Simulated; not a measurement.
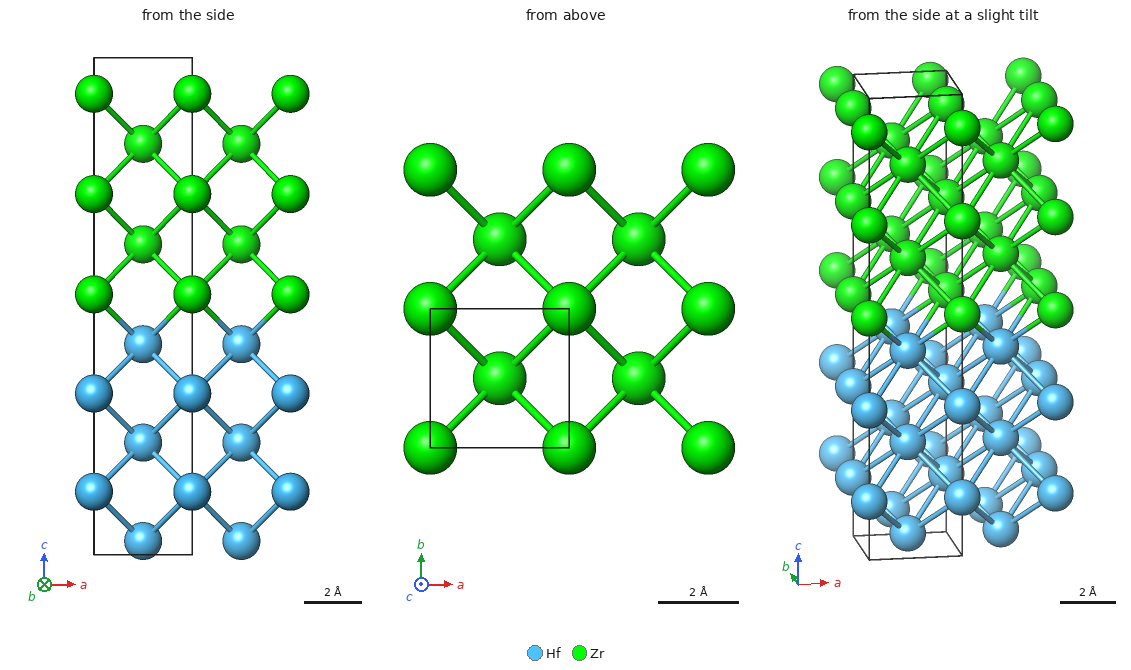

A ball-and-stick picture of a periodic stack of two materials, seen from the side, from above and from the side at a slight tilt; the box is the simulation cell in a reduced setting, and 2×2 cells are drawn in the plane (a layer on the cell's face shows at both ends).

Q: What does the stack consist of?

A: Hf (1 0 0) (Im-3m, 5 atoms) and Zr (1 0 0) (Im-3m, 5 atoms).

Q: Give the in-plane cell and the period of the stack.

A: The in-plane vectors are 3.49 and 3.49 Å long, those of Hf, to which Zr is strained; the stack repeats after 17.7 Å.

The atoms and the stacking vector were relaxed with DFT PBEsol, scalar-relativistic, plane waves, PAW, the in-plane cell held. The two parents, named as they started, are listed structures, not always the stable forms, and thin layers can change their stacking on relaxation.

Run time: the PBEsol cell relaxation behind this (10 atoms in its input) took 4.1 min on one thread (processor not recorded). The program was a development build.
